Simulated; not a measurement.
# Geometry relaxation, with input and output: C2H7NSn

The run: geometry relaxation of C2H7NSn, SMILES C=[N][SnH2][CH3]. Method and program: RKS PBE0-D4/def2-TZVP.

The geometry: PBE-D4/def2-SVP start. Figures and captions count atoms from 1; the log counts them from 0 in places.

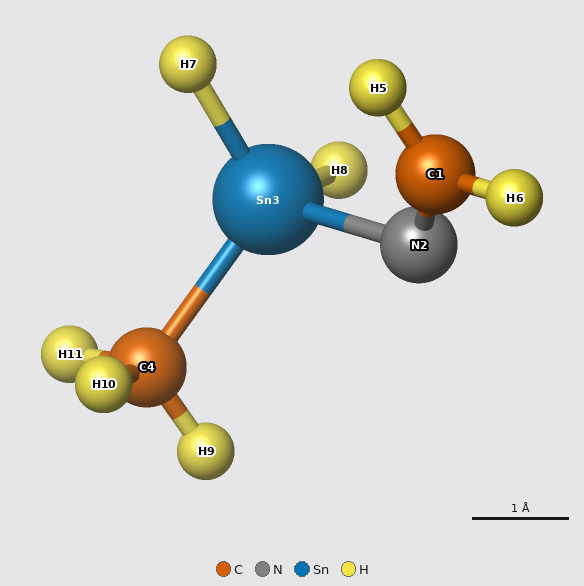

**Figure 1.** The structure as given in the input (ball-and-stick view, seen at a tilt; atoms are numbered from 1 in the order of the input). Sticks mark near contacts. Bond lengths as drawn: C–H 1.11 to 1.12 Å, C–N 1.27 Å, C–Sn 2.16 Å, H–Sn 1.73 to 1.75 Å and N–Sn 2.11 Å.

The input:
```yaml
crystal:
  periodic: [false, false, false]
  atoms:
    - {symbol: C, position_ang: [0.059610, 2.240469, 0.882729]}
    - {symbol: N, position_ang: [-0.627470, 1.168487, 0.838203]}
    - {symbol: Sn, position_ang: [0.366775, -0.657147, 0.479716]}
    - {symbol: C, position_ang: [-0.525267, -1.484602, -1.309505]}
    - {symbol: H, position_ang: [1.172708, 2.330931, 0.758172]}
    - {symbol: H, position_ang: [-0.456384, 3.217519, 1.060993]}
    - {symbol: H, position_ang: [2.074344, -0.345501, 0.297930]}
    - {symbol: H, position_ang: [0.053254, -1.656448, 1.858031]}
    - {symbol: H, position_ang: [-1.619592, -1.557304, -1.162458]}
    - {symbol: H, position_ang: [-0.318071, -0.821462, -2.170516]}
    - {symbol: H, position_ang: [-0.114506, -2.492041, -1.512694]}
basis:
  gaussian: {orbitals: def2-TZVP}
hamiltonian: {xc: pbe0, dispersion: d4}
relax: {f_tol: 0.005, max_steps: 150}
```

Hardware: 4 threads of Arm Neoverse V2, 23 GiB of memory available, shared host.

Command:
```bash
dft run in.yaml --threads 4 --pin off --events-out ev --progress --plain --max-ram 10444MiB
```

The program's output:
```
Functional definition: PBE0
  name "PBE0"
  cite "Adamo & Barone, J. Chem. Phys. 110, 6158 (1999) doi:10.1063/1.478522"
  cite "Perdew, Burke & Ernzerhof, Phys. Rev. Lett. 77, 3865 (1996) doi:10.1103/PhysRevLett.77.3865"
  parent pbe
  parameter a = 0.25
  parameter kappa = 0.804
  parameter beta = 0.06672455060314922
  exchange = (1 - a)*pbe_x(kappa = kappa, mu = beta*pi^2/3) + a*exact_x
  correlation = pbe_c(beta = beta)
1284 factors; their error is unknown
mean field evaluation 1: about -9494.9200 eV, gradient 6.9e1 eV
mean field evaluation 2: about -9477.5403 eV, gradient 1.0e2 eV
mean field evaluation 4: about -9505.2004 eV, gradient 8.7e0 eV
mean field evaluation 8: about -9505.3675 eV, gradient 1.5e-1 eV
mean field evaluation 16: about -9505.4348 eV, gradient 3.5e-4 eV
mean field -9505.43484382 eV, -349.3182874951 hartree, gradient 5.9e-5 eV, S^2 0.000000; 0 other end points of the search recorded, 0 dependent functions left out
the calculation of the forces begins
reference -9505.43488315 eV, -349.3182889405 hartree; 24, 24 occupied and 161, 161 virtual orbitals, 1284 factors
relax step   1: F+E_penalty+E_count = -9505.61103604 eV  Δ(F+E_penalty+E_count) = +0.000e0 eV  max|allowed force component| = 1.011e0 eV/Å  Δτ_max = 0.0000 Å  (29 SCF iters, accepted)
these checks for a lower state are left out or cut short: starts, cluster_reference, orbital_swaps, neighbouring_geometries, increment
1284 factors; their error is unknown
mean field -9505.49491986 eV, -349.3204952492 hartree, gradient 1.1e-5 eV, S^2 0.000000; 0 other end points of the search recorded, 0 dependent functions left out
the calculation of the forces begins
reference -9505.49495869 eV, -349.3204966760 hartree; 24, 24 occupied and 161, 161 virtual orbitals, 1284 factors
relax step   2: F+E_penalty+E_count = -9505.67436514 eV  Δ(F+E_penalty+E_count) = -6.333e-2 eV  max|allowed force component| = 2.482e-1 eV/Å  Δτ_max = 0.0809 Å  (31 SCF iters, accepted)
these checks for a lower state are left out or cut short: starts, cluster_reference, orbital_swaps, neighbouring_geometries, increment
1284 factors; their error is unknown
mean field evaluation 32: about -9505.4393 eV, gradient 2.1e-5 eV
mean field -9505.43927960 eV, -349.3184505070 hartree, gradient 2.1e-5 eV, S^2 0.000000; 0 other end points of the search recorded, 0 dependent functions left out
the calculation of the forces begins
reference -9505.43931854 eV, -349.3184519383 hartree; 24, 24 occupied and 161, 161 virtual orbitals, 1284 factors
relax step   3: F+E_penalty+E_count = -9505.61818318 eV  Δ(F+E_penalty+E_count) = +5.618e-2 eV  max|allowed force component| = 1.298e0 eV/Å  Δτ_max = 0.0809 Å  (31 SCF iters, rejected (line search))
these checks for a lower state are left out or cut short: starts, cluster_reference, orbital_swaps, neighbouring_geometries, increment
1284 factors; their error is unknown
mean field -9505.50307562 eV, -349.3207949676 hartree, gradient 1.1e-5 eV, S^2 0.000000; 0 other end points of the search recorded, 0 dependent functions left out
the calculation of the forces begins
reference -9505.50311459 eV, -349.3207963996 hartree; 24, 24 occupied and 161, 161 virtual orbitals, 1284 factors
relax step   4: F+E_penalty+E_count = -9505.68171056 eV  Δ(F+E_penalty+E_count) = -7.345e-3 eV  max|allowed force component| = 2.432e-1 eV/Å  Δτ_max = 0.0405 Å  (32 SCF iters, accepted)
these checks for a lower state are left out or cut short: starts, cluster_reference, orbital_swaps, neighbouring_geometries, increment
1284 factors; their error is unknown
mean field -9505.50404652 eV, -349.3208306477 hartree, gradient 1.1e-5 eV, S^2 0.000000; 0 other end points of the search recorded, 0 dependent functions left out
the calculation of the forces begins
reference -9505.50408547 eV, -349.3208320791 hartree; 24, 24 occupied and 161, 161 virtual orbitals, 1284 factors
relax step   5: F+E_penalty+E_count = -9505.68284984 eV  Δ(F+E_penalty+E_count) = -1.139e-3 eV  max|allowed force component| = 7.317e-2 eV/Å  Δτ_max = 0.0154 Å  (33 SCF iters, accepted)
these checks for a lower state are left out or cut short: starts, cluster_reference, orbital_swaps, neighbouring_geometries, increment
1284 factors; their error is unknown
mean field -9505.50435013 eV, -349.3208418052 hartree, gradient 1.1e-5 eV, S^2 0.000000; 0 other end points of the search recorded, 0 dependent functions left out
the calculation of the forces begins
reference -9505.50438910 eV, -349.3208432373 hartree; 24, 24 occupied and 161, 161 virtual orbitals, 1284 factors
relax step   6: F+E_penalty+E_count = -9505.68304429 eV  Δ(F+E_penalty+E_count) = -1.944e-4 eV  max|allowed force component| = 1.717e-2 eV/Å  Δτ_max = 0.0322 Å  (32 SCF iters, accepted)
these checks for a lower state are left out or cut short: starts, cluster_reference, orbital_swaps, neighbouring_geometries, increment
1284 factors; their error is unknown
mean field -9505.50436303 eV, -349.3208422789 hartree, gradient 1.1e-5 eV, S^2 0.000000; 0 other end points of the search recorded, 0 dependent functions left out
the calculation of the forces begins
reference -9505.50440198 eV, -349.3208437104 hartree; 24, 24 occupied and 161, 161 virtual orbitals, 1284 factors
relax step   7: F+E_penalty+E_count = -9505.68309087 eV  Δ(F+E_penalty+E_count) = -4.658e-5 eV  max|allowed force component| = 5.511e-3 eV/Å  Δτ_max = 0.0062 Å  (34 SCF iters, accepted)
these checks for a lower state are left out or cut short: starts, cluster_reference, orbital_swaps, neighbouring_geometries, increment
1284 factors; their error is unknown
mean field evaluation 64: about -9505.5042 eV, gradient 3.9e-1 eV
mean field -9505.50436998 eV, -349.3208425345 hartree, gradient 1.1e-5 eV, S^2 0.000000; 0 other end points of the search recorded, 0 dependent functions left out
the calculation of the forces begins
reference -9505.50440894 eV, -349.3208439661 hartree; 24, 24 occupied and 161, 161 virtual orbitals, 1284 factors
relax step   8: F+E_penalty+E_count = -9505.68309977 eV  Δ(F+E_penalty+E_count) = -8.900e-6 eV  max|allowed force component| = 3.007e-3 eV/Å  Δτ_max = 0.0026 Å  (35 SCF iters, accepted)
```

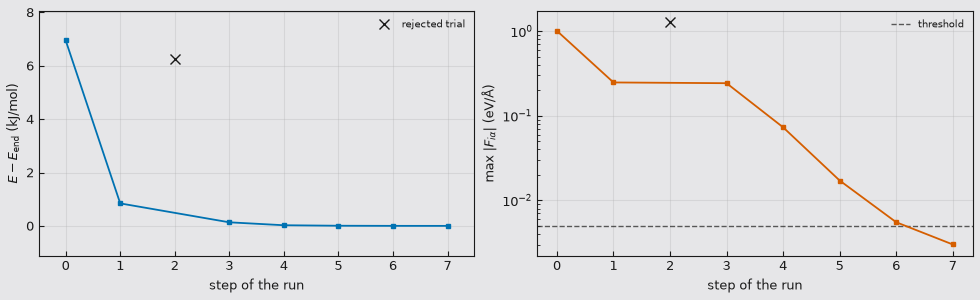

**Figure 2.** Progress of the relaxation, step by step (the first geometry is step 0 here and step 1 in the log).

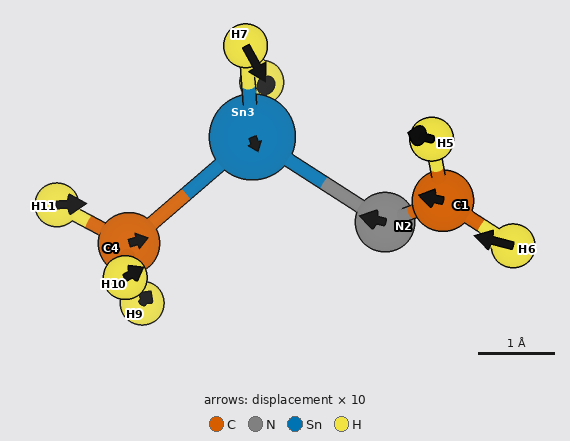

**Figure 3.** The starting structure with the displacements as black arrows, magnified 10 times (ball-and-stick view, seen at a tilt). The two geometries are laid on each other by the best rigid fit. The largest moves after the best rigid fit, 0.056 Å, are those of H6 and H7. By element the largest moves are H 0.056 Å, N 0.039 Å, C 0.036 Å, Sn 0.022 Å. Among the contacts that change: N2–Sn3 2.109 → 2.059 Å, Sn3–C4 2.164 → 2.131 Å, Sn3–H7 1.745 → 1.720 Å, Sn3–H8 1.731 → 1.708 Å. The energy falls by 6.95 kJ/mol in 7 geometry steps. Largest force component: 1 eV/Å at the start, 0.003 eV/Å at the end. The line search rejected the trial step at point 2 (counted from 0) and went back. (Atoms are counted from 1 in the order of the input.)

```
1284 factors; their error is unknown
mean field -9505.50436998 eV, -349.3208425345 hartree, gradient 1.1e-5 eV, S^2 0.000000; 1 other end points of the search recorded, 0 dependent functions left out
the calculation of the forces begins
reference -9505.50440894 eV, -349.3208439661 hartree; 24, 24 occupied and 161, 161 virtual orbitals, 1284 factors
Total energy: -9505.68313872 eV, -349.3274121646 hartree
Atom 0 at     0.064538     2.206741     0.871482 Å, force     0.000116     0.002737     0.000239 eV/Å
Atom 1 at    -0.608474     1.146434     0.812918 Å, force    -0.000392    -0.003007     0.000779 eV/Å
Atom 2 at     0.350351    -0.644007     0.472846 Å, force    -0.000867    -0.000492    -0.000535 eV/Å
Atom 3 at    -0.520954    -1.464572    -1.290740 Å, force     0.000478    -0.000444     0.000443 eV/Å
Atom 4 at     1.161322     2.280403     0.766265 Å, force     0.000030    -0.000090     0.000299 eV/Å
Atom 5 at    -0.444292     3.166636     1.041352 Å, force     0.000312     0.000978    -0.000360 eV/Å
Atom 6 at     2.028864    -0.312946     0.291854 Å, force     0.000207     0.000157     0.000024 eV/Å
Atom 7 at     0.061637    -1.623962     1.841884 Å, force     0.000257     0.000253    -0.000195 eV/Å
Atom 8 at    -1.599346    -1.544481    -1.154316 Å, force     0.000061     0.001038    -0.000141 eV/Å
Atom 9 at    -0.316476    -0.812833    -2.139937 Å, force    -0.000170    -0.000167    -0.000122 eV/Å
Atom 10 at    -0.111769    -2.454511    -1.493008 Å, force    -0.000032    -0.000964    -0.000431 eV/Å
Dipole moment:     0.218194    -0.065467    -0.166042 e Å
```

Trajectory as extended XYZ (Å, eV, eV/Å), 8 frames, from step=1 to step=8:
```
11
Properties=species:S:1:pos:R:3:forces:R:3 step=1 energy=-9505.61104
C     0.0596    2.2405    0.8827   -0.3202  -0.3846  -0.0161
N    -0.6275    1.1685    0.8382    1.0111   0.4668  -0.0757
Sn    0.3668   -0.6571    0.4797   -0.2473   0.2874  -0.0372
C    -0.5253   -1.4846   -1.3095   -0.0625  -0.0143  -0.0889
H     1.1727    2.3309    0.7582   -0.6058  -0.1413   0.0617
H    -0.4564    3.2175    1.0610    0.2451  -0.5616  -0.0940
H     2.0743   -0.3455    0.2979   -0.3350  -0.0316   0.0408
H     0.0533   -1.6564    1.8580    0.0700   0.1843  -0.2358
H    -1.6196   -1.5573   -1.1625    0.5413   0.0298  -0.0741
H    -0.3181   -0.8215   -2.1705   -0.0953  -0.3358   0.4217
H    -0.1145   -2.4920   -1.5127   -0.2015   0.5009   0.0977
11
Properties=species:S:1:pos:R:3:forces:R:3 step=2 energy=-9505.67437
C     0.0667    2.1926    0.8607   -0.1247   0.1112   0.1407
N    -0.6206    1.1376    0.8205    0.1858   0.1801  -0.0367
Sn    0.3476   -0.6440    0.4725   -0.1572   0.0617  -0.0248
C    -0.5174   -1.4570   -1.2869   -0.0828  -0.1118  -0.1695
H     1.1679    2.2645    0.7478   -0.1589  -0.0571  -0.0241
H    -0.4358    3.1594    1.0461    0.0933  -0.1325  -0.0671
H     2.0056   -0.3030    0.3013    0.2482   0.0535  -0.0361
H     0.0649   -1.6142    1.8313   -0.0379  -0.1373   0.1618
H    -1.5995   -1.5427   -1.1478    0.1488   0.0016  -0.0400
H    -0.3151   -0.8017   -2.1394   -0.0315  -0.0987   0.1075
H    -0.0989   -2.4487   -1.4855   -0.0832   0.1293  -0.0118
11
Properties=species:S:1:pos:R:3:forces:R:3 step=3 energy=-9505.61818 accepted=F
C     0.0765    2.1915    0.9410   -0.2778   0.3438  -1.2979
N    -0.6122    1.1440    0.8212    0.1076   0.0368   0.3897
Sn    0.3460   -0.6432    0.4740   -0.0129  -0.0286   0.0256
C    -0.5184   -1.4629   -1.2884   -0.0352  -0.0060  -0.0544
H     1.1629    2.2747    0.7393   -0.0178  -0.0983   0.4528
H    -0.4432    3.1691    0.9925    0.1542  -0.2218   0.4368
H     2.0147   -0.2966    0.2942    0.0863   0.0083  -0.0110
H     0.0614   -1.6293    1.8335   -0.0057  -0.0444   0.0565
H    -1.5968   -1.5451   -1.1538   -0.0077   0.0010  -0.0012
H    -0.3156   -0.8076   -2.1350   -0.0024   0.0026  -0.0149
H    -0.1099   -2.4518   -1.4979    0.0113   0.0066   0.0180
11
Properties=species:S:1:pos:R:3:forces:R:3 step=4 energy=-9505.68171
C     0.0634    2.2074    0.8626    0.1325   0.1224   0.0070
N    -0.6027    1.1450    0.8476   -0.1465  -0.2432  -0.0197
Sn    0.3452   -0.6509    0.4909    0.0196   0.0356  -0.0528
C    -0.5188   -1.4557   -1.2870    0.0002   0.0208   0.0407
H     1.1552    2.2822    0.7199    0.0253   0.0235  -0.0054
H    -0.4449    3.1667    1.0312   -0.0078   0.0374   0.0082
H     2.0256   -0.3195    0.2998   -0.0319  -0.0105   0.0165
H     0.0561   -1.6518    1.8436    0.0011   0.0122   0.0113
H    -1.5970   -1.5443   -1.1626   -0.0324   0.0076   0.0212
H    -0.3123   -0.7955   -2.1276    0.0136   0.0287  -0.0270
H    -0.1045   -2.4406   -1.4978    0.0262  -0.0344   0.0000
11
Properties=species:S:1:pos:R:3:forces:R:3 step=5 energy=-9505.68285
C     0.0638    2.2032    0.8650    0.0244   0.0732   0.0011
N    -0.6085    1.1420    0.8336   -0.0067  -0.0551  -0.0086
Sn    0.3484   -0.6487    0.4828   -0.0142   0.0213  -0.0141
C    -0.5194   -1.4570   -1.2885   -0.0146  -0.0188  -0.0150
H     1.1589    2.2785    0.7336   -0.0356  -0.0044   0.0072
H    -0.4443    3.1648    1.0353    0.0240  -0.0248  -0.0019
H     2.0258   -0.3155    0.3019    0.0089   0.0012  -0.0005
H     0.0602   -1.6379    1.8437   -0.0032  -0.0073   0.0125
H    -1.5988   -1.5419   -1.1574    0.0240   0.0068   0.0040
H    -0.3140   -0.7994   -2.1336   -0.0001  -0.0102   0.0162
H    -0.1068   -2.4453   -1.4958   -0.0069   0.0182  -0.0008
11
Properties=species:S:1:pos:R:3:forces:R:3 step=6 energy=-9505.68304
C     0.0645    2.2076    0.8712    0.0027   0.0172   0.0033
N    -0.6072    1.1466    0.8142   -0.0065  -0.0075  -0.0018
Sn    0.3494   -0.6447    0.4736    0.0033  -0.0068   0.0055
C    -0.5212   -1.4648   -1.2905    0.0022  -0.0025   0.0007
H     1.1608    2.2842    0.7652    0.0111  -0.0124  -0.0033
H    -0.4444    3.1674    1.0410   -0.0100  -0.0002   0.0008
H     2.0284   -0.3179    0.2901    0.0012   0.0026   0.0014
H     0.0610   -1.6241    1.8434   -0.0003   0.0029  -0.0022
H    -1.5995   -1.5478   -1.1557   -0.0010   0.0071   0.0000
H    -0.3161   -0.8099   -2.1371   -0.0060  -0.0056  -0.0049
H    -0.1102   -2.4537   -1.4949    0.0033   0.0050   0.0005
11
Properties=species:S:1:pos:R:3:forces:R:3 step=7 energy=-9505.68309
C     0.0647    2.2068    0.8714    0.0044  -0.0052  -0.0009
N    -0.6086    1.1466    0.8132   -0.0042   0.0054   0.0009
Sn    0.3498   -0.6442    0.4731   -0.0024   0.0028   0.0003
C    -0.5211   -1.4646   -1.2909    0.0015  -0.0006   0.0011
H     1.1616    2.2791    0.7663    0.0015   0.0037   0.0001
H    -0.4429    3.1676    1.0405   -0.0022  -0.0055  -0.0002
H     2.0281   -0.3122    0.2926    0.0020  -0.0006  -0.0006
H     0.0612   -1.6240    1.8422    0.0000  -0.0001  -0.0006
H    -1.5992   -1.5470   -1.1539    0.0003   0.0016  -0.0004
H    -0.3183   -0.8116   -2.1396   -0.0007  -0.0002   0.0009
H    -0.1098   -2.4535   -1.4943   -0.0002  -0.0012  -0.0005
11
Properties=species:S:1:pos:R:3:forces:R:3 step=8 energy=-9505.68310
C     0.0645    2.2067    0.8715    0.0001   0.0027   0.0002
N    -0.6085    1.1464    0.8129   -0.0004  -0.0030   0.0008
Sn    0.3504   -0.6440    0.4728   -0.0009  -0.0005  -0.0005
C    -0.5210   -1.4646   -1.2907    0.0005  -0.0004   0.0004
H     1.1613    2.2804    0.7663    0.0000  -0.0001   0.0003
H    -0.4443    3.1666    1.0414    0.0003   0.0010  -0.0004
H     2.0289   -0.3129    0.2919    0.0002   0.0002   0.0000
H     0.0616   -1.6240    1.8419    0.0003   0.0003  -0.0002
H    -1.5993   -1.5445   -1.1543    0.0001   0.0010  -0.0001
H    -0.3165   -0.8128   -2.1399   -0.0002  -0.0002  -0.0001
H    -0.1118   -2.4545   -1.4930    0.0000  -0.0010  -0.0004
```

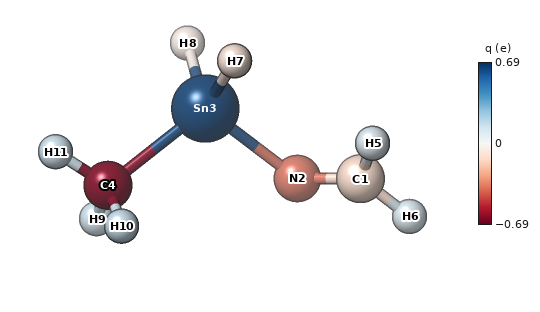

**Figure 4.** Mulliken charges, as the colour of each atom (ball-and-stick view, seen at a tilt; atoms are numbered from 1 in the order of the input). By element: C −0.64 to −0.13, N −0.40, Sn +0.65 and H −0.08 to +0.15 e.

Summary:

- outcome: converged
- total energy: −9505.6831 eV
- mean-field energy: −9505.5044 eV
- dispersion energy: −0.1787 eV
- SCF solution under orbital rotations: stable
- largest force (length of the vector) at the end: 0.003 eV/Å
- dipole moment: 1.35 D
- wall time: 22 s (CPU time 79 s)
- peak memory: 0.46 GiB
